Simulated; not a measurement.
# BH₃S (triplet): correlated methods under varied settings at distance B1–H4 along a hydrogen transfer = 1.596 Å

Aim: run BH₃S (triplet) at one geometry under a spread of methods and options, and see what each costs and gives.

Program: an electronic-structure code, Gaussian basis. Level of theory: the settings change from run to run. These are calculated values, not measurements.

12 further runs of the same task are left out: 7 for a known fault of the program, 5 that didn't finish.

## (1) The geometry

The geometry derives from fragments relaxed apart (PBE0/def2-TZVP) and kept rigid, so it is no stationary point. A hydrogen atom is moved between rigid fragments.

5 atoms, charge 0, spin multiplicity 3.

Atoms are counted from 1 here; the program's logs count them from 0.

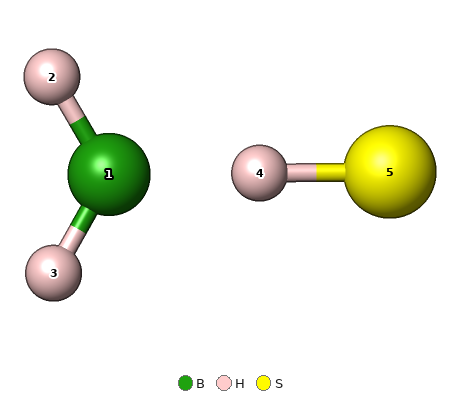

The geometry (boron green, hydrogen pink, sulfur yellow); atoms are numbered from 1 in the order of the file.

## (2) CCSD(T) on UHF/6-31G*

The input, in.yaml:

```yaml
crystal:
  periodic: [false, false, false]
  atoms:
    - {symbol: B, position_ang: [-2.087833, 0.000000, 0.000000]}
    - {symbol: H, position_ang: [-2.684567, 1.033571, 0.000000]}
    - {symbol: H, position_ang: [-2.684567, -1.033571, 0.000000]}
    - {symbol: H, position_ang: [-0.491833, 0.000000, 0.000000]}
    - {symbol: S, position_ang: [0.888167, 0.000000, 0.000000]}
basis:
  gaussian: {orbitals: "6-31G*"}
magnetization: {spin_polarized: true, initial_magnetization: 2}
hamiltonian: {pseudopotentials: {relativity: scalar}}
correlation: {method: ccsd_t, electrons: valence, diis_vectors: 1}
```

Launch:

```
$ dft run in.yaml --threads 1 --pin off --events-out ev --progress --plain --max-ram 2393MiB
```

Log:

```text
Functional definition: HF
  name "HF"
  cite "Fock, Z. Phys. 61, 126 (1930) doi:10.1007/BF01340294"
  parent pbe
  exchange = exact_x
  correlation = 0
401 factors; integrals over basis functions are off by at most 8.5e-4 eV
mean field evaluation 1: about -11557.3671 eV, gradient 1.0e1 eV
mean field evaluation 2: about -11557.3909 eV, gradient 1.0e1 eV
mean field evaluation 4: about -11558.5336 eV, gradient 1.4e0 eV
mean field evaluation 8: about -11558.5674 eV, gradient 5.9e-2 eV
mean field evaluation 16: about -11558.4978 eV, gradient 1.4e0 eV
mean field evaluation 32: about -11558.5303 eV, gradient 5.3e-1 eV
mean field evaluation 64: about -11558.5291 eV, gradient 2.8e-6 eV
mean field evaluation 96: about -11556.6745 eV, gradient 5.3e0 eV
mean field evaluation 128: about -11553.7105 eV, gradient 2.4e0 eV
mean field evaluation 160: about -11553.9365 eV, gradient 2.5e-2 eV
mean field evaluation 192: about -11556.9861 eV, gradient 1.7e-2 eV
mean field evaluation 224: about -11555.5997 eV, gradient 7.1e-4 eV
mean field evaluation 256: about -11553.8586 eV, gradient 1.6e1 eV
mean field evaluation 288: about -11556.7911 eV, gradient 3.7e0 eV
mean field evaluation 320: about -11553.7942 eV, gradient 7.6e-3 eV
mean field -11558.56747605 eV, -424.7695200663 hartree, gradient 4.4e-6 eV, S^2 2.025641; 9 other end points of the search recorded, 0 dependent functions left out
determinant -11558.56747605 eV, -424.7695200663 hartree, with singles and doubles -11563.95611734 eV, -424.9675489814 hartree
determinant -11558.52912580 eV, -424.7681107208 hartree, with singles and doubles -11563.91516432 eV, -424.9660439857 hartree
determinant -11556.98608908 eV, -424.7114051670 hartree, with singles and doubles -11562.54463009 eV, -424.9156777815 hartree
determinant -11556.98028973 eV, -424.7111920448 hartree, with singles and doubles -11562.54000531 eV, -424.9155078242 hartree
determinant -11555.59973816 eV, -424.6604577106 hartree, with singles and doubles -11561.10036276 eV, -424.8626019363 hartree
determinant -11558.56747605 eV, -424.7695200663 hartree, with singles and doubles -11563.95627395 eV, -424.9675547366 hartree
determinant -11558.52912580 eV, -424.7681107208 hartree, with singles and doubles -11563.91524507 eV, -424.9660469532 hartree
6 core orbitals not correlated: weight in the atoms' cores, before any rotation towards them, 1.000 or more for the frozen orbitals, at most 0.000 for the correlated occupied ones
reference -11558.56747605 eV, -424.7695200663 hartree; 7, 5 occupied and 27, 29 virtual orbitals, 401 factors
second order -4.39908675 eV of doubles, -0.00000000 eV of singles
cycle   1  -5.38879595 eV  change    1.9e-6 eV  update   3.2e-6
perturbative correction -0.11442099 eV, -0.0042048938 hartree
Total energy: -11564.07069299 eV, -424.9717595587 hartree
Relativity: scalar
```

Run time: 3.4 s. Hardware: 1 thread of Intel Xeon Platinum 8488C, shared host.

From the report: ⟨S²⟩ of the determinant 2.026 (pure triplet: 2.00); correlation -5.5032 eV; T1 0.013; largest double amplitude 0.05.

## (3) NEVPT2(12,7)/cc-pVDZ

in.yaml, as its differences from that of step 2:

```diff
@@ -9,5 +9,4 @@
 basis:
-  gaussian: {orbitals: "6-31G*"}
-magnetization: {spin_polarized: true, initial_magnetization: 2}
-hamiltonian: {pseudopotentials: {relativity: scalar}}
-correlation: {method: ccsd_t, electrons: valence, diis_vectors: 1}
+  gaussian: {orbitals: cc-pVDZ}
+magnetization: {spin_polarized: false, initial_magnetization: 2}
+correlation: {method: sc_nevpt2, electrons: outside_noble_gas, active_space: {window: {electrons: 12, orbitals: 7}}}
```

Same command.

Log:

```text
Functional definition: HF
  name "HF"
  cite "Fock, Z. Phys. 61, 126 (1930) doi:10.1007/BF01340294"
  parent pbe
  exchange = exact_x
  correlation = 0
455 factors; integrals over basis functions are off by at most 1.3e-3 eV
mean field evaluation 1: about -11531.6946 eV, gradient 1.1e1 eV
mean field evaluation 2: about -11531.7175 eV, gradient 1.1e1 eV
mean field evaluation 4: about -11532.6028 eV, gradient 1.4e0 eV
mean field evaluation 8: about -11532.6201 eV, gradient 1.5e-1 eV
mean field evaluation 16: about -11532.5307 eV, gradient 3.2e0 eV
mean field evaluation 32: about -11532.6099 eV, gradient 1.8e-1 eV
mean field evaluation 64: about -11532.5824 eV, gradient 6.1e-4 eV
mean field -11532.62090546 eV, -423.8160011846 hartree, gradient 2.1e-6 eV, S^2 2.000000; 6 other end points of the search recorded, 0 dependent functions left out
reference -11532.62090546 eV, -423.8160011846 hartree; 13, 11 occupied and 34, 36 virtual orbitals, 455 factors
state -11532.62153442 eV, -423.8160242983 hartree
state -11532.62153442 eV, -423.8160242983 hartree; corrected -11537.37805665 eV, -423.9908232663 hartree
Total energy: -11537.37805665 eV, -423.9908232663 hartree
```

Run time: 1.1 s. Hardware: 1 thread of Intel Xeon Platinum 8488C, shared host.

From the report: 16 determinants; active occupations 2.00, 2.00, 2.00, 2.00, 2.00, 1.00, 1.00.

## (4) CCSD on UHF/cc-pVDZ

in.yaml, as its differences from that of step 3:

```diff
@@ -9,4 +9,5 @@
 basis:
-  gaussian: {orbitals: cc-pVDZ}
-magnetization: {spin_polarized: false, initial_magnetization: 2}
-correlation: {method: sc_nevpt2, electrons: outside_noble_gas, active_space: {window: {electrons: 12, orbitals: 7}}}
+  gaussian: {orbitals: cc-pVDZ, fitting: {mean_field: def2-universal-jkfit}}
+magnetization: {spin_polarized: true, initial_magnetization: 2}
+correlation: {method: ccsd, electrons: valence}
+scf: {lower_state_search: full}
```

The command is unchanged.

Log:

```text
Functional definition: HF
  name "HF"
  cite "Fock, Z. Phys. 61, 126 (1930) doi:10.1007/BF01340294"
  parent pbe
  exchange = exact_x
  correlation = 0
257 factors; integrals over basis functions are off by at most 2.6e-1 eV
mean field evaluation 1: about -11531.7886 eV, gradient 9.4e0 eV
mean field evaluation 2: about -11532.6948 eV, gradient 3.3e0 eV
mean field evaluation 4: about -11532.8595 eV, gradient 4.6e-1 eV
mean field evaluation 8: about -11531.7885 eV, gradient 9.4e0 eV
mean field evaluation 16: about -11532.8637 eV, gradient 1.1e-3 eV
mean field evaluation 32: about -11532.8637 eV, gradient 7.2e-2 eV
mean field evaluation 64: about -11489.4275 eV, gradient 4.4e1 eV
mean field evaluation 96: about -11529.9337 eV, gradient 1.1e-1 eV
mean field evaluation 128: about -11532.8637 eV, gradient 2.2e-6 eV
mean field evaluation 160: about -11528.2379 eV, gradient 2.8e0 eV
mean field evaluation 192: about -11529.9693 eV, gradient 3.2e0 eV
mean field evaluation 224: about -11531.3427 eV, gradient 8.3e-4 eV
mean field evaluation 256: about -11528.4942 eV, gradient 8.7e-4 eV
mean field evaluation 288: about -11531.2956 eV, gradient 1.6e0 eV
mean field evaluation 320: about -11532.8632 eV, gradient 1.7e-1 eV
mean field evaluation 352: about -11531.3427 eV, gradient 1.3e-2 eV
mean field evaluation 384: about -11532.8250 eV, gradient 2.7e-6 eV
mean field -11532.86371865 eV, -423.8249244044 hartree, gradient 2.2e-6 eV, S^2 2.025969; 15 other end points of the search recorded, 0 dependent functions left out
determinant -11532.86371865 eV, -423.8249244044 hartree, with singles and doubles -11539.15671619 eV, -424.0561877986 hartree
determinant -11532.82495503 eV, -423.8234998678 hartree, with singles and doubles -11539.11421634 eV, -424.0546259580 hartree
determinant -11531.35225412 eV, -423.7693791074 hartree, with singles and doubles -11537.77387286 eV, -424.0053692436 hartree
determinant -11531.34269132 eV, -423.7690276812 hartree, with singles and doubles -11537.76722384 eV, -424.0051248964 hartree
determinant -11529.93393153 eV, -423.7172567139 hartree, with singles and doubles -11536.40068915 eV, -423.9549056730 hartree
determinant -11532.86371865 eV, -423.8249244044 hartree, with singles and doubles -11539.15694242 eV, -424.0561961123 hartree
determinant -11532.82495503 eV, -423.8234998678 hartree, with singles and doubles -11539.11435268 eV, -424.0546309682 hartree
6 core orbitals not correlated: weight in the atoms' cores, before any rotation towards them, 1.000 or more for the frozen orbitals, at most 0.000 for the correlated occupied ones
reference -11532.86371865 eV, -423.8249244044 hartree; 7, 5 occupied and 34, 36 virtual orbitals, 257 factors
second order -5.17471555 eV of doubles, -0.00000000 eV of singles
cycle   1  -6.29322008 eV  change    3.7e-6 eV  update   4.1e-6
Total energy: -11539.15693872 eV, -424.0561959766 hartree
```

It took 4.2 s on 1 thread of Intel Xeon Platinum 8488C, shared host.

From the report: ⟨S²⟩ of the determinant 2.026 (pure triplet: 2.00); correlation -6.2932 eV; T1 0.014; largest double amplitude 0.05.

## (5) CASSCF(4,3)/cc-pVDZ

in.yaml, as its differences from that of step 4:

```diff
@@ -9,5 +9,5 @@
 basis:
-  gaussian: {orbitals: cc-pVDZ, fitting: {mean_field: def2-universal-jkfit}}
-magnetization: {spin_polarized: true, initial_magnetization: 2}
-correlation: {method: ccsd, electrons: valence}
-scf: {lower_state_search: full}
+  gaussian: {orbitals: cc-pVDZ}
+magnetization: {spin_polarized: false, initial_magnetization: 2}
+correlation: {active_space: {window: {electrons: 4, orbitals: 3}, states: [{multiplicity: 3, weights: [1, 1]}], root: 1}}
+output: {forces: true}
```

Same command.

Log:

```text
Functional definition: HF
  name "HF"
  cite "Fock, Z. Phys. 61, 126 (1930) doi:10.1007/BF01340294"
  parent pbe
  exchange = exact_x
  correlation = 0
866 factors; integrals over basis functions are off by at most 2.1e-7 eV
mean field evaluation 1: about -11531.6953 eV, gradient 1.1e1 eV
mean field evaluation 2: about -11531.7176 eV, gradient 1.1e1 eV
mean field evaluation 4: about -11532.6030 eV, gradient 1.4e0 eV
mean field evaluation 8: about -11532.6202 eV, gradient 1.5e-1 eV
mean field evaluation 16: about -11532.5307 eV, gradient 3.2e0 eV
mean field evaluation 32: about -11532.6099 eV, gradient 1.8e-1 eV
mean field evaluation 64: about -11532.5824 eV, gradient 6.1e-4 eV
mean field -11532.62092068 eV, -423.8160017437 hartree, gradient 1.5e-6 eV, S^2 2.000000; 6 other end points of the search recorded, 0 dependent functions left out
reference -11532.62092068 eV, -423.8160017437 hartree; 13, 11 occupied and 34, 36 virtual orbitals, 866 factors
state -11532.60988547 eV, -423.8155962073 hartree
state -11532.57155401 eV, -423.8141875521 hartree
the calculation of the forces begins
Total energy: -11532.57155401 eV, -423.8141875521 hartree
Atom 0 at    -2.087833     0.000000     0.000000 Å, force    -1.564996     0.000000     0.000000 eV/Å
Atom 1 at    -2.684567     1.033571     0.000000 Å, force     0.266316     0.231264    -0.000000 eV/Å
Atom 2 at    -2.684567    -1.033571     0.000000 Å, force     0.266316    -0.231264    -0.000000 eV/Å
Atom 3 at    -0.491833     0.000000     0.000000 Å, force    -0.971825     0.000000     0.000000 eV/Å
Atom 4 at     0.888167     0.000000     0.000000 Å, force     2.004189    -0.000000    -0.000000 eV/Å
Dipole moment:    -0.426585    -0.000000    -0.000000 e Å
```

It took 1.9 s on 1 thread of Intel Xeon Platinum 8488C, shared host.

From the report: 9 determinants; active occupations (of the averaged states) 1.50, 1.50, 1.00.

## (6) CASSCF(12,7)/cc-pVDZ

in.yaml, as its differences from that of step 5:

```diff
@@ -11,3 +11,2 @@
 magnetization: {spin_polarized: false, initial_magnetization: 2}
-correlation: {active_space: {window: {electrons: 4, orbitals: 3}, states: [{multiplicity: 3, weights: [1, 1]}], root: 1}}
-output: {forces: true}
+correlation: {active_space: {window: {electrons: 12, orbitals: 7}}}
```

Same command.

Log:

```text
Functional definition: HF
  name "HF"
  cite "Fock, Z. Phys. 61, 126 (1930) doi:10.1007/BF01340294"
  parent pbe
  exchange = exact_x
  correlation = 0
455 factors; integrals over basis functions are off by at most 1.3e-3 eV
mean field evaluation 1: about -11531.6946 eV, gradient 1.1e1 eV
mean field evaluation 2: about -11531.7175 eV, gradient 1.1e1 eV
mean field evaluation 4: about -11532.6028 eV, gradient 1.4e0 eV
mean field evaluation 8: about -11532.6201 eV, gradient 1.5e-1 eV
mean field evaluation 16: about -11532.5307 eV, gradient 3.2e0 eV
mean field evaluation 32: about -11532.6099 eV, gradient 1.8e-1 eV
mean field evaluation 64: about -11532.5824 eV, gradient 6.1e-4 eV
mean field -11532.62090546 eV, -423.8160011846 hartree, gradient 2.1e-6 eV, S^2 2.000000; 6 other end points of the search recorded, 0 dependent functions left out
reference -11532.62090546 eV, -423.8160011846 hartree; 13, 11 occupied and 34, 36 virtual orbitals, 455 factors
state -11532.62209811 eV, -423.8160450134 hartree
Total energy: -11532.62209811 eV, -423.8160450134 hartree
```

Run time: 11 s. Hardware: 1 thread of Intel Xeon Platinum 8488C, shared host.

From the report: 49 determinants; active occupations 2.00, 2.00, 2.00, 2.00, 2.00, 1.00, 1.00.

## (7) BCCD on UHF/cc-pVDZ

in.yaml, as its differences from that of step 6:

```diff
@@ -10,3 +10,5 @@
   gaussian: {orbitals: cc-pVDZ}
-magnetization: {spin_polarized: false, initial_magnetization: 2}
-correlation: {active_space: {window: {electrons: 12, orbitals: 7}}}
+magnetization: {spin_polarized: true, initial_magnetization: 2}
+correlation: {method: bccd, electrons: outside_noble_gas, diis_vectors: 1}
+scf: {lower_state_search: light}
+output: {forces: true}
```

Same command.

Log:

```text
Functional definition: HF
  name "HF"
  cite "Fock, Z. Phys. 61, 126 (1930) doi:10.1007/BF01340294"
  parent pbe
  exchange = exact_x
  correlation = 0
455 factors; integrals over basis functions are off by at most 1.3e-3 eV
mean field evaluation 1: about -11531.7622 eV, gradient 9.4e0 eV
mean field evaluation 2: about -11531.7871 eV, gradient 9.4e0 eV
mean field evaluation 4: about -11532.8375 eV, gradient 1.2e0 eV
mean field evaluation 8: about -11532.8639 eV, gradient 4.5e-4 eV
mean field evaluation 16: about -11532.8030 eV, gradient 1.2e0 eV
mean field evaluation 32: about -11532.8262 eV, gradient 5.4e-1 eV
mean field evaluation 64: about -11532.8252 eV, gradient 2.7e-6 eV
mean field evaluation 96: about -11532.8252 eV, gradient 2.4e-4 eV
mean field evaluation 128: about -11531.3431 eV, gradient 5.8e-4 eV
mean field evaluation 160: about -11528.4943 eV, gradient 9.7e-2 eV
mean field evaluation 192: about -11532.8251 eV, gradient 5.6e-2 eV
mean field evaluation 224: about -11531.3431 eV, gradient 1.2e-2 eV
mean field evaluation 256: about -11528.3063 eV, gradient 5.1e0 eV
mean field evaluation 288: about -11530.0671 eV, gradient 9.4e0 eV
mean field evaluation 320: about -11531.3063 eV, gradient 1.6e0 eV
mean field evaluation 352: about -11529.9289 eV, gradient 3.4e-1 eV
mean field -11532.86396135 eV, -423.8249333237 hartree, gradient 2.3e-6 eV, S^2 2.025967; 9 other end points of the search recorded, 0 dependent functions left out
determinant -11532.86396135 eV, -423.8249333237 hartree, with singles and doubles -11539.15928061 eV, -424.0562820395 hartree
determinant -11532.82518284 eV, -423.8235082397 hartree, with singles and doubles -11539.11677595 eV, -424.0547200220 hartree
determinant -11531.35265808 eV, -423.7693939529 hartree, with singles and doubles -11537.77636823 eV, -424.0054609466 hartree
determinant -11531.34309061 eV, -423.7690423549 hartree, with singles and doubles -11537.76971599 eV, -424.0052164813 hartree
determinant -11529.93387801 eV, -423.7172547471 hartree, with singles and doubles -11536.40333344 eV, -423.9550028487 hartree
determinant -11532.86396135 eV, -423.8249333237 hartree, with singles and doubles -11539.15950531 eV, -424.0562902971 hartree
determinant -11532.82518284 eV, -423.8235082397 hartree, with singles and doubles -11539.11691115 eV, -424.0547249903 hartree
6 core orbitals not correlated: weight in the atoms' cores, before any rotation towards them, 1.000 or more for the frozen orbitals, at most 0.000 for the correlated occupied ones
reference -11532.86396135 eV, -423.8249333237 hartree; 7, 5 occupied and 34, 36 virtual orbitals, 455 factors
second order -5.18111682 eV of doubles, -0.00000000 eV of singles
cycle   1  -6.29100470 eV  change    4.5e-3 eV  update   4.0e-3
cycle   2  -6.29003631 eV  change    9.7e-4 eV  update   1.0e-3
cycle   3  -6.28991005 eV  change    1.3e-4 eV  update   5.3e-4
cycle   4  -6.28990259 eV  change    7.5e-6 eV  update   2.4e-4
cycle   5  -6.28996477 eV  change   -6.2e-5 eV  update   1.2e-4
cycle   6  -6.28996668 eV  change   -1.9e-6 eV  update   6.2e-5
cycle   7  -6.28998604 eV  change   -1.9e-5 eV  update   3.5e-5
cycle   8  -6.28998503 eV  change    1.0e-6 eV  update   2.1e-5
cycle   9  -6.28999074 eV  change   -5.7e-6 eV  update   1.1e-5
cycle  10  -6.28998953 eV  change    1.2e-6 eV  update   6.4e-6
cycle  11  -6.28999120 eV  change   -1.7e-6 eV  update   3.9e-6
cycle  12  -6.28999080 eV  change    4.0e-7 eV  update   2.4e-6
cycle  13  -6.28999144 eV  change   -6.4e-7 eV  update   1.4e-6
cycle  14  -6.28999125 eV  change    2.0e-7 eV  update   8.2e-7
cycle  15  -6.28999144 eV  change   -1.9e-7 eV  update   5.0e-7
cycle  16  -6.28999136 eV  change    8.4e-8 eV  update   3.1e-7
cycle  17  -6.28999147 eV  change   -1.1e-7 eV  update   2.0e-7
cycle  18  -6.28999142 eV  change    4.3e-8 eV  update   1.2e-7
cycle  19  -6.28999148 eV  change   -5.5e-8 eV  update   8.0e-8
cycle  20  -6.28999146 eV  change    1.8e-8 eV  update   5.0e-8
cycle  21  -6.28999145 eV  change    7.3e-9 eV  update   3.5e-8
cycle  22  -6.28999147 eV  change   -1.4e-8 eV  update   2.5e-8
cycle  23  -6.28999147 eV  change   -4.9e-9 eV  update   2.0e-8
the calculation of the forces begins
Total energy: -11539.15395282 eV, -424.0560862468 hartree
Atom 0 at    -2.087833     0.000000     0.000000 Å, force    -0.438856     0.000000    -0.000000 eV/Å
Atom 1 at    -2.684567     1.033571     0.000000 Å, force     0.089860     0.473485    -0.000000 eV/Å
Atom 2 at    -2.684567    -1.033571     0.000000 Å, force     0.089860    -0.473485     0.000000 eV/Å
Atom 3 at    -0.491833     0.000000     0.000000 Å, force    -2.190291     0.000000    -0.000000 eV/Å
Atom 4 at     0.888167     0.000000     0.000000 Å, force     2.449426    -0.000000     0.000000 eV/Å
Dipole moment:    -0.335674    -0.000000     0.000000 e Å
```

Wall time 18 s (1 thread of Intel Xeon Platinum 8488C, shared host).

From the report: ⟨S²⟩ of the determinant 2.026 (pure triplet: 2.00); correlation -6.2900 eV; largest double amplitude 0.05.

(Part 1 of 2 ends here.)
